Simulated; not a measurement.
# Bands by layer and vacuum level of the (211) face of bcc Li (8-atom slab)

How far below the vacuum do the levels of the (211) face of bcc Li (8-atom slab) lie, and where along the normal do they sit?

Method: DFT, PBE, plane-wave PAW, default files, scalar-relativistic, in the first sound run; inputs show where later runs differ.

## (1) The structure

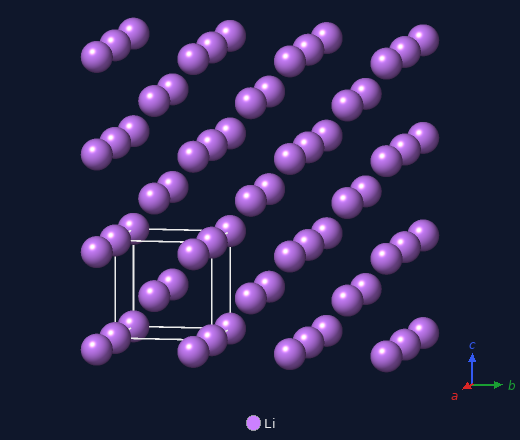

The starting structure, seen slightly off an axis (lithium purple). 2×3×3 cells are drawn. This picture shows the conventional cell, with its axes. Some periodic images of atoms are drawn too.

Coordinates:

```cif
data_structure
_symmetry_space_group_name_H-M 'P 1'
_symmetry_Int_Tables_number 1
_cell_length_a 3.0391
_cell_length_b 3.0391
_cell_length_c 3.0391
_cell_angle_alpha 109.471
_cell_angle_beta 109.471
_cell_angle_gamma 109.471
_cell_volume 21.61
loop_
_atom_site_label
_atom_site_type_symbol
_atom_site_fract_x
_atom_site_fract_y
_atom_site_fract_z
_atom_site_occupancy
Li1 Li 0.00000 0.00000 0.00000 1
```

## (2) The crystal that the slab is cut from

The crystal itself, as given and without relaxation, is the reference for what the surface changes.

Contents of input.yaml:

```yaml
crystal:
  lattice:
    - [-1.75465, 1.75465, 1.75465]
    - [1.75465, -1.75465, 1.75465]
    - [1.75465, 1.75465, -1.75465]
  atoms:
    - { symbol: Li, position: [0.0, 0.0, 0.0] }
kpoints:
  mp_grid: { grid: [16, 16, 16] }
scf:
  occupations: { method: fermi_dirac, width: 0.05 }
  n_extra_bands: 12
hamiltonian:
  xc: pbe
  pseudopotentials: { kind: paw }
output:
  forces: true
  stress: true
  efg: { contact_densities: true }
  dos:
    projected: true
    de: 0.05
    e_range: [-30, 12]
    nscf_kmesh: { grid: [22, 22, 22] }
```

Started as:

```sh
$ dft run input.yaml --threads 2 --pin off --max-ram 4096MiB --backend cpu --events-out ev --progress --plain --runs-dir out
```

Numbers of over 12 decimals in the logs are rounded to 6 here.

Log:

```text
scf.n_extra_bands = 12 over 2 filled bands (N_el = 3.0): the run solves 14 bands
Engine: dft, aarch64-unknown-linux-gnu
Pseudopotentials: kind: paw
Pseudopotential: Li, paw, valence charge 3, recommended cutoff 420 eV (normal), Li.paw
Functional definition: PBE
  parameter kappa = 0.804
  parameter beta = 0.066725
  exchange = pbe_x(kappa = kappa, mu = beta*pi^2/3)
  correlation = pbe_c(beta = beta)
Crystal: 1 atoms, lattice volume = 21.609 Å³
Basis set: ecut = 420 eV, 429 PW (Γ), exchange–correlation on 48×48×48 points (8 copies of the dense FFT grid, shifted against one another)
Bands: 14, of which v1, the nominal top of the filled ones, is band 2 counted from 1 (1 counted from 0)
Symmetry: 48 space group operations
Space group: Im-3m (ITA 229), of the structure as read, at distance tolerance 2.8e-5 Å
k-points: 145 of 4096
Non-local potential: Li, projectors of the file, l = 0: 3, l = 1: 2, l = 2: 1
PAW form: soft (Blöchl's): semilocal exchange-correlation on the pseudo side does not see the compensation charge
PAW one-centre angular grid: Li, 110 points (default); XC on 64 Gauss nodes
Initial density: superposition of atomic densities (neutral atoms: chi_scale 0, normalization atom), corrected by the library's trained network
Initial wavefunctions: pseudopotential atomic-orbital guess
Functional: x = pbe(κ = 0.804, μ = 0.219515), c = pbe(β = 0.066725)
SCF iter   1: F=—  HF=-204.685345 eV  |F-HF|=—  |Δ(HF+E_count)|=         —  Δρ=1.71e-4  dr2=4.82e-6  ethr=1.77e-3  ⟨swp⟩=4.5  Hψ=10037  notcnv=0  defer=444
preconditioner: auto → none  [metal: Δε(μ)=0.037 eV  Ē_g=21.177 eV  σ=0.050 eV  W_gap=0.18  n_scr=0 (ndim 8)  ℏωp=8.0 eV  f_vac=0.000  D(μ)=0.55/eV (n_scr^D=0)]
SCF iter   2: F=—  HF=-204.685349 eV  |F-HF|=—  |Δ(HF+E_count)|=   4.29e-6  Δρ=8.89e-5  dr2=1.30e-6  ethr=1.61e-7  ⟨swp⟩=1.8  Hψ=3334  notcnv=0  defer=665
iter 3 did not close the SCF: its close was put off for the readings that it lacked (scf_convergence_deferred on its scf_iter line)
SCF iter   3: F=-204.685351 eV  HF=-204.685351 eV  |F-HF|=7.19e-9  |Δ(HF+E_count)|=   1.95e-6  Δρ=6.16e-6  dr2=4.37e-9  ethr=4.33e-8  ⟨swp⟩=2.0  Hψ=1323  notcnv=0  defer=665
iter 4 did not close the SCF: its close was put off for the readings that it lacked (scf_convergence_deferred on its scf_iter line)
SCF iter   4: F=-204.685351 eV  HF=-204.685351 eV  |F-HF|=3.52e-10  |Δ(HF+E_count)|=   5.79e-9  Δρ=1.49e-6  dr2=3.38e-10  ethr=1.46e-10  ⟨swp⟩=2.0  Hψ=1394  notcnv=0  defer=665
iter 5 did not close the SCF: its close was put off for the readings that it lacked (scf_convergence_deferred on its scf_iter line)
SCF iter   5: F=-204.685351 eV  HF=-204.685351 eV  |F-HF|=5.03e-12  |Δ(HF+E_count)|=  2.56e-10  Δρ=2.13e-7  dr2=6.55e-12  ethr=1.13e-11  ⟨swp⟩=2.4  Hψ=1376  notcnv=0  defer=665
SCF iter   6: F=-204.685351 eV  HF=-204.685351 eV  |F-HF|=5.68e-14  |Δ(HF+E_count)|=  3.07e-12  Δρ=1.28e-8  dr2=2.02e-14  ethr=1.00e-12  ⟨swp⟩=5.1  Hψ=8802  notcnv=0
SCF 1 converged in 6 iterations: F = -204.685351 eV  dr2 = 2.02e-14
  greatest PAW one-centre occupation: 1.000 electrons in one spin orbital (limit 2), on the Li atom at site 0 (counted from 0), in its partial waves of l = 0
NSCF: frozen V_eff on 328 k-points
SCF converged after 6 iterations
Free energy (F): -204.685351 eV
Harris-Foulkes:  -204.685351 eV  (|F-HF|=5.68e-14)
Internal energy: -204.681052 eV  (E = F + TS)
E sigma→0 (E₀):  -204.683202 eV
Entropy (-TS):   -0.004299 eV (-4.299 meV/atom)
Fermi energy:    0.813785 eV
--- Per-component energies (eV) ---
  E_band       = -92.106247
  E_kinetic    = 20.986787
  E_local      = -134.098705  (includes V_loc(G=0)·N_el)
  E_nonlocal   = -33.271349
  E_hartree    = 39.869055
  E_xc         = -9.966159
  E_vxc        = -12.825539  (∫ρ·V_xc dr)
  E_paw        = -21.003096  (= ΣΔE_a)
  E_vpaw       = -12.635561  (= ΣTr[D̂ρ^β])
  E_aug_tail   = 0.000010  (compensation charges beyond the density's cutoff)
  E_ewald      = -67.197595
  E_smearing   = -0.004299  (= −TS)
  E_closure    = 0.000000  (closes the sum)
  Σ components = -204.685351   (vs F -204.685351, Δ=0.00e0)
--- Forces (eV/Å), atoms counted from 1 ---
  atom   1  Li     0.00000000     0.00000000     0.00000000
  max |Σ_I F_I| component: 1.13e-32 eV/Å
--- Stress (GPa, compression-positive) ---
       -0.801731      -0.000000      -0.000000
       -0.000000      -0.801731      -0.000000
        0.000000       0.000000      -0.801731
  P = ⅓ Tr σ = -0.8017 GPa (-8.017 kbar)
--- PAW observables at the nuclei: V_zz in 10²¹ V/m², potentials from the cell's mean, atoms counted from 1 ---
  atom   1  Li V_zz =    -0.000000   η = 0.0000   by run symmetry: forbidden
            electrostatic potential = -161.073874 V   contact ρ = 94.723472 e/Å³
--- Band table (eV; the first three rows and the last of 145) ---
  k-point 0: bands = [-45.8010, -2.6642, 14.7741, 14.7741, 14.7741, 19.4125, ... 8 higher]
  k-point 1: bands = [-45.8004, -2.5918, 14.2973, 14.4185, 14.6528, 18.3081, ... 8 higher]
  k-point 2: bands = [-45.7988, -2.3746, 12.9069, 13.6564, 14.3081, 17.3094, ... 8 higher]
  k-point 144: bands = [-45.7756, 6.1205, 6.1205, 6.1205, 8.3209, 8.3209, ... 8 higher]
```

It took 2.9 s on 2 threads of Arm Neoverse V1, shared host; peak memory 0.3 GiB; 5.3 s of CPU time.

In the SCF lines HF is the Harris–Foulkes energy and dr2 the Hartree energy of the density residual, in eV; the loop may stop once dr2 is under the threshold and the program's other checks hold. Hψ counts applications of the Hamiltonian.

Numbers from this step:

```yaml
free_energy: -204.6854 eV
energy_at_zero_smearing: -204.6832 eV
smearing_term_ts: 0.004299 eV
fermi_energy: 0.8138 eV
symmetry_operations: 48
pressure: -0.8017 GPa
zero_of_energy: Fermi level
share_of_occupied_states_in_no_projected_shell: 0.0876 of the occupied states in the window
dos_at_the_fermi_level: 0.4841 states/eV/cell
```

The DOS has structure finer than the step of the table below, so its rows give means over 1 eV, whole bins alone (the curve runs from -4.97 to 11.9 eV). Peaks (eV: height): total 0.3: 0.603, 3.2: 0.886, 5.9: 0.707, 11.3: 1.21; Li 2s -0.4: 0.346, 3.2: 0.437, 5.9: 0.212, 8.2: 0.0823; Li 2p* 0.4: 0.323, 11.3: 1.17.

* holds the states left over by the projection beside any projected weight of its own. DOS against E, zero at the Fermi level; means over each step; values in states/eV/cell:

```
E (eV)   total   Li 2s   Li 2p*
    -4  7.1e-4  7.1e-4        0
    -3   0.143   0.142   6.9e-4
    -2   0.269   0.263  0.00612
    -1   0.360   0.328   0.0312
     0   0.502   0.321    0.181
     1   0.446   0.152    0.294
     2   0.204  0.0372    0.167
     3   0.427   0.163    0.264
     4   0.533   0.125    0.408
     5   0.425  0.0391    0.386
     6   0.643   0.145    0.498
     7   0.586  0.0601    0.526
     8   0.575  0.0547    0.520
     9   0.661  0.0436    0.617
    10   0.667  0.0174    0.649
    11   0.844  0.0226    0.821
```

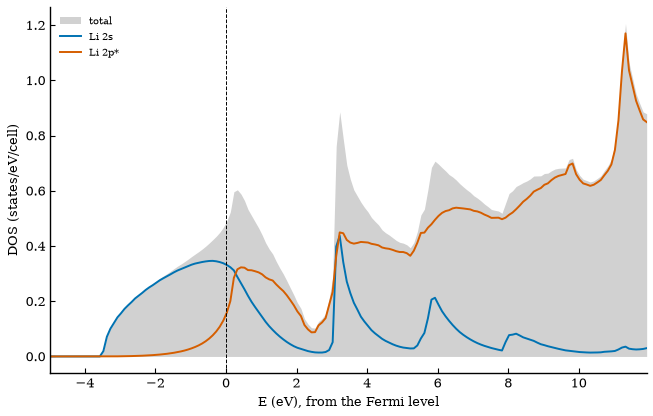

DOS, plotted against E.

Recipe: projected DOS times atomic cross section and asymmetry factor (unpolarised light, 54.7° from the beam), occupied states only, Fermi edge at 77 K, a Lorentzian width of 0.05 eV growing by 0.08 eV per eV of binding energy, and a resolution of 0.2 eV. Curves are cut 10 eV under the photon energy, above any shell that the free atom's threshold puts out of reach, or at the lower edge of the window: 5 eV at 21.2 eV, 5 eV at 150 eV, 5 eV at 1486.7 eV, 5 eV at 5950 eV and 5 eV at 9251.7 eV. Matrix elements of the solid and inelastic losses aren't modelled, nor non-dipole terms, which matter above 3 keV.

Share of each shell in the spectrum's area (%), by photon energy:

```
 shell  21.2 eV  150 eV  1486.7 eV  5950 eV  9251.7 eV
 Li 2s     98.5    99.7      100.0    100.0      100.0
Li 2p*      1.5     0.3        0.0      0.0        0.0
```

Cross sections used, in Mb an electron:

```
 shell  21.2 eV  150 eV  1486.7 eV  5950 eV  9251.7 eV
 Li 2s     0.47  0.0070     1.1e-5   1.3e-7     2.9e-8
Li 2p*    0.075  2.3e-4     3.3e-8  9.6e-11    1.3e-11
```

At the Fermi level the DOS is 0.48 states/eV a cell.

## (3) Relaxation

System of this step: Li. The cell holds 8 atoms: 8 Li. Its edges and angles: a = 5.820 Å, b = 7.847 Å, c = 26.029 Å, α = 90.0°, β = 90.0°, γ = 160.7°. It derives from Li. How the cell was made: stoichiometric; both faces alike. Regions: L1, 1 atom (1 Li); L2, 1 atom (1 Li); L3, 1 atom (1 Li); mid, 2 atoms (2 Li); rest, 3 atoms (3 Li). Vacuum lies along c.

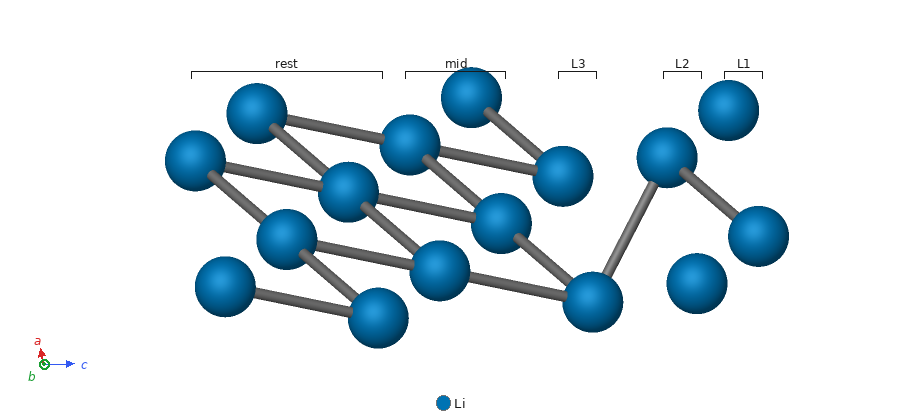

The cell of this step (lithium blue). Bonds to atoms that aren't drawn are left out. 2×1×1 cells are drawn.

Levels and vacuum steps follow bond lengths, so the atoms are relaxed first. 2 atoms are held to stand for the bulk.

Contents of input.yaml:

```yaml
crystal:
  lattice:
    - [5.8195156884, 0.0, 0.0]
    - [-7.4066563307, 2.5917898158, 0.0]
    - [0.0, 0.0, 26.0286600801]
  atoms:
    - { symbol: Li, position: [0.75, 0.75, 0.692646491] }
    - { symbol: Li, position: [0.416666667, 0.916666667, 0.637604637] }
    - { symbol: Li, position: [0.083333333, 0.083333333, 0.582562782] }
    - { symbol: Li, position: [0.75, 0.25, 0.527520927] }
    - { symbol: Li, position: [0.416666667, 0.416666667, 0.472479073] }
    - { symbol: Li, position: [0.083333333, 0.583333333, 0.417437218] }
    - { symbol: Li, position: [0.75, 0.75, 0.362395363] }
    - { symbol: Li, position: [0.416666667, 0.916666667, 0.307353509] }
kpoints:
  mp_grid: { grid: [16, 16, 1] }
scf:
  occupations: { method: fermi_dirac, width: 0.05 }
  n_extra_bands: 8
hamiltonian:
  xc: pbe
  pseudopotentials: { kind: paw }
output:
  forces: true
  write_potential: true
  volumetric_format: []
relax:
  f_tol: 0.03
  max_steps: 45
  constraints: [{ sites: [3, 4] }]
```

Log:

```text
basis.fft_grid_basis auto: the FFT boxes are laid along the combinations [[1, 1, 0], [-2, -1, 0], [0, 0, 1]] of the cell's own vectors, 3.039, 4.963 and 26.029 Å long. The dense box has 24×36×180 points. Along the cell's own vectors, as sized, it would have 40×54×180, 2.50 times as many. basis.fft_grid_basis: typed keeps the cell's own vectors: state it where this run's energies or levels are differenced outside the  [...]
[...]
Crystal: 8 atoms, lattice volume = 392.589 Å³
Basis set: ecut = 420 eV, 7661 PW (Γ), FFT grids on a1+a2, −2a1−a2, a3, exchange–correlation on 48×72×360 points (8 copies of the dense FFT grid, shifted against one another)
Bands: 20, of which v1, the nominal top of the filled ones, is band 12 counted from 1 (11 counted from 0)
Symmetry: 4 space group operations
[...]
k-points: 81 of 256
[...]
SCF iter   1: F=—  HF=-1636.478254 eV  |F-HF|=—  |Δ(HF+E_count)|=         —  Δρ=6.46e-4  dr2=4.57e-2  ethr=1.77e-3  ⟨swp⟩=10.4  Hψ=11726  notcnv=0  defer=5
[...]
SCF iter   6: F=-1636.475020 eV  HF=-1636.475020 eV  |F-HF|=1.03e-10  |Δ(HF+E_count)|=   9.80e-8  Δρ=6.87e-7  dr2=6.41e-9  ethr=4.36e-10  ⟨swp⟩=6.0  Hψ=7639  notcnv=0
SCF 1 converged in 6 iterations: F = -1636.475020 eV  dr2 = 6.41e-9
[...]
relax step   1: F+E_penalty+E_count = -1636.47501981 eV  Δ(F+E_penalty+E_count) = +0.000e0 eV  max|allowed force component| = 1.228e-1 eV/Å  Δτ_max = 0.0000 Å  (6 SCF iters, dr2 threshold 2.25e-5 eV, accepted)
[...]
iter 1 solved again at ethr=9.69e-4 eV; its pass at ethr=3.10e-3 eV (dr2=2.32e-1 eV) is discarded
[...]
SCF iter   5: F=-1636.515282 eV  HF=-1636.515281 eV  |F-HF|=4.79e-7  |Δ(HF+E_count)|=   8.94e-6  Δρ=6.21e-6  dr2=5.96e-7  ethr=3.93e-9  ⟨swp⟩=7.9  Hψ=9075  notcnv=0
SCF 2 converged in 5 iterations: F = -1636.515282 eV  dr2 = 5.96e-7
relax step   2: F+E_penalty+E_count = -1636.51528175 eV  Δ(F+E_penalty+E_count) = -4.026e-2 eV  max|allowed force component| = 3.577e-2 eV/Å  Δτ_max = 0.1900 Å  (5 SCF iters, dr2 threshold 9.42e-7 eV, accepted)
[...]
SCF iter   6: F=-1636.525956 eV  HF=-1636.525956 eV  |F-HF|=1.50e-8  |Δ(HF+E_count)|=   2.56e-7  Δρ=1.02e-6  dr2=1.14e-8  ethr=4.17e-10  ⟨swp⟩=8.0  Hψ=7282  notcnv=0
SCF 3 converged in 6 iterations: F = -1636.525956 eV  dr2 = 1.14e-8
relax step   3: F+E_penalty+E_count = -1636.52595563 eV  Δ(F+E_penalty+E_count) = -1.067e-2 eV  max|allowed force component| = 1.839e-2 eV/Å  Δτ_max = 0.1447 Å  (6 SCF iters, accepted)
[...]
relax step   4: F+E_penalty+E_count = -1636.52798371 eV  Δ(F+E_penalty+E_count) = -2.028e-3 eV  max|allowed force component| = 7.843e-3 eV/Å  Δτ_max = 0.0445 Å  (5 SCF iters, accepted)
SCF iter   1: F=—  HF=-1636.528772 eV  |F-HF|=—  |Δ(HF+E_count)|=         —  Δρ=3.09e-4  dr2=6.33e-4  ethr=3.46e-5  ⟨swp⟩=4.6  Hψ=5618  notcnv=0  defer=65
[...]
SCF iter   4: F=-1636.528916 eV  HF=-1636.528915 eV  |F-HF|=4.50e-8  |Δ(HF+E_count)|=   1.59e-6  Δρ=2.03e-6  dr2=5.37e-8  ethr=4.17e-10  ⟨swp⟩=6.9  Hψ=8525  notcnv=0
SCF 5 converged in 4 iterations: F = -1636.528916 eV  dr2 = 5.37e-8
relax step   5: F+E_penalty+E_count = -1636.52891552 eV  Δ(F+E_penalty+E_count) = -9.318e-4 eV  max|allowed force component| = 7.591e-3 eV/Å  Δτ_max = 0.0650 Å  (4 SCF iters, accepted)
NSCF: frozen V_eff on 81 k-points
the band table was solved once a step of the walk had ended and its energy, with any forces and stress, was formed, with the checks that follow a solve (12115 applications of the Hamiltonian). They found nothing against the state; the energy, forces and stress were not computed again (output.eigenvalues in the input reference)
WARN: The output density's exchange-correlation potential varies sharply where the density is thin. Do not read a vacuum level from v_tot or v_xc, or from such a field of the output density. On a cell that repeats whose density bears no net charge and no dipole along the vacuum's axis use v_es (v_loc + v_h of the components); under efield.dipole_correction with no amplitude use v_es + v_field, which holds any externa [...]
SCF converged after 4 iterations
Free energy (F): -1636.528916 eV
[...]
Internal energy: -1636.496649 eV  (E = F + TS)
E sigma→0 (E₀):  -1636.512782 eV
Entropy (-TS):   -0.032267 eV (-4.033 meV/atom)
Fermi energy:    -1.223723 eV
[...]
--- Forces (eV/Å), atoms counted from 1 ---
  atom   1  Li    -0.00034649     0.00056582    -0.00073741
  atom   2  Li     0.00106076    -0.00173221    -0.00759124
  atom   3  Li     0.00036813    -0.00060115     0.00367613
  atom   4  Li     0.01664922    -0.02718806    -0.01094685
  atom   5  Li    -0.01664922     0.02718806     0.01094685
  atom   6  Li    -0.00036813     0.00060115    -0.00367613
  atom   7  Li    -0.00106076     0.00173221     0.00759124
  atom   8  Li     0.00034649    -0.00056582     0.00073741
  max |Σ_I F_I| component: 3.47e-18 eV/Å
--- Band table (eV; the first three rows and the last of 81) ---
  k-point 0: bands = [... 8 lower, -4.6203, -4.1434, -3.2748, -2.1994, -1.1832, -0.9242, -0.3579, -0.0613, ... 4 higher]
  k-point 1: bands = [... 8 lower, -4.5548, -4.0779, -3.2083, -2.1299, -1.1102, -0.9816, -0.4334, -0.0144, ... 4 higher]
  k-point 2: bands = [... 8 lower, -4.3581, -3.8813, -3.0095, -1.9229, -1.1055, -0.8915, -0.5872, 0.0826, ... 4 higher]
  k-point 80: bands = [... 8 lower, -3.4837, -3.4837, -3.0085, -3.0085, -2.1206, -2.1206, -1.0965, -1.0965, ... 4 higher]
--- Relaxed structure (5 steps of the walk, 5 accepted, 0 SCFs on fresh bases) ---
  F+E_penalty+E_count = -1636.52891552 eV   max|allowed force component| = 7.591e-3 eV/Å
  atoms:
    - { symbol: Li, position: [0.749360, 0.749360, 0.680272] }
    - { symbol: Li, position: [0.328302, 0.828302, 0.632978] }
    - { symbol: Li, position: [0.106679, 0.106679, 0.579127] }
    - { symbol: Li, position: [0.750000, 0.250000, 0.527521] }
    - { symbol: Li, position: [0.416667, 0.416667, 0.472479] }
    - { symbol: Li, position: [0.059988, 0.559988, 0.420873] }
    - { symbol: Li, position: [0.838364, 0.838364, 0.367022] }
    - { symbol: Li, position: [0.417307, 0.917307, 0.319728] }
```

Run time: 79 s. Hardware: 2 threads; peak memory 0.84 GiB.

Relaxation path:

```
step  energy less that of the first step (eV)  largest force component (eV/Å)
   1                                   0.0000                          0.1228
   2                                  -0.0403                          0.0358
   3                                  -0.0509                          0.0184
   4                                  -0.0530                          0.0078
   5                                  -0.0539                          0.0076
```

Forces are held to the 4 operations that the run works with; a distortion that breaks them can't arise in this run.

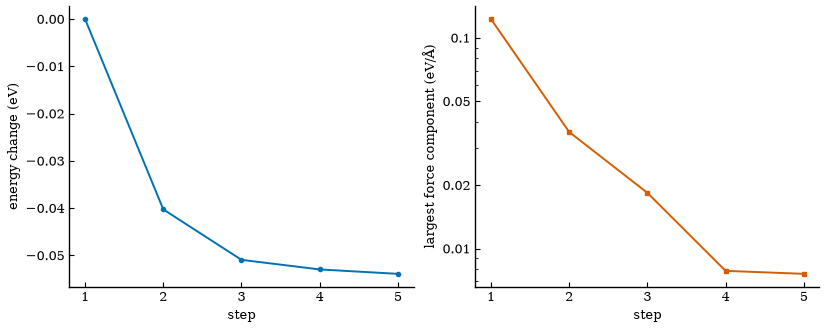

Energy and largest force along the relaxation.

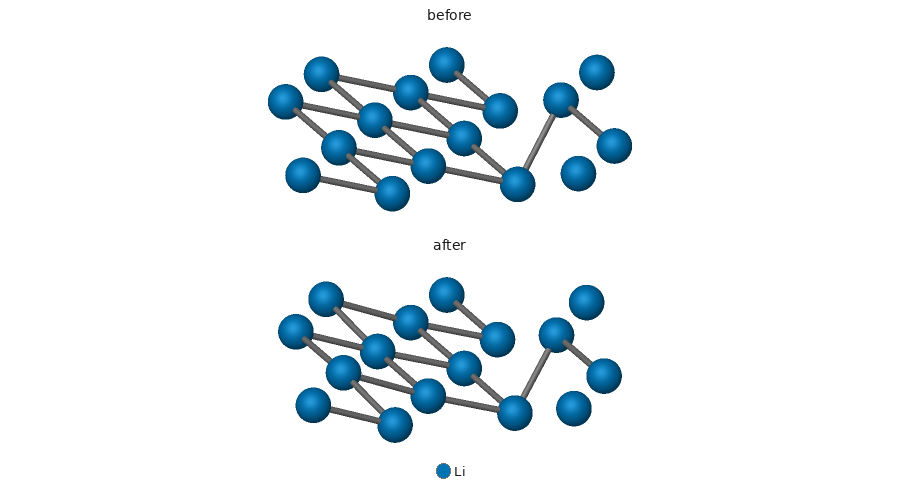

The structure before and after the relaxation, drawn at the same scale. Bonds to atoms that aren't drawn are left out.

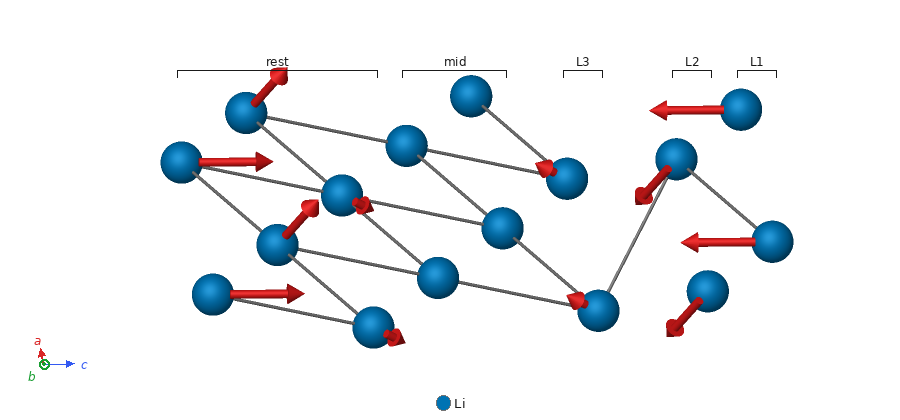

Displacements in the relaxation, exaggerated; the longest in the cell stands for 0.32 Å. Bonds to atoms that aren't drawn are left out. 2×1×1 cells are drawn.

The atoms that moved most (Å):

```
atom      dx      dy      dz  length
 Li1   0.001  -0.002  -0.322   0.322
 Li8  -0.001   0.002   0.322   0.322
 Li2   0.140  -0.229  -0.120   0.294
 Li7  -0.140   0.229   0.120   0.294
 Li3  -0.037   0.061  -0.089   0.114
 Li6   0.037  -0.061   0.089   0.114
```

This step gave:

```yaml
free_energy: -1636.5289 eV
energy_at_zero_smearing: -1636.5128 eV
smearing_term_ts: 0.03227 eV
fermi_energy: -1.224 eV
symmetry_operations: 4
work_function_upper_face: 2.986 eV
work_function_lower_face: 2.986 eV
```

The relaxation ends 6.7 meV an atom lower, with a largest force component of 0.0076 eV/Å on the free atoms.

(Part 1 of 3 ends here.)

[Logs are printed without paths, hosts, clocks, repeated set-up lines and the standing remarks that a program may print on its own settings, such as how far it seeks lower states.]

[Hosts, paths, dates, database ids (printed as entryN), source tags and the programs' standing remarks are cut or masked in the printed files.]

[Maps of the electrostatic potential energy from the program leave out the sawtooth potential of an applied field or a dipole correction, so their vacuum need not be flat; work functions include it.]
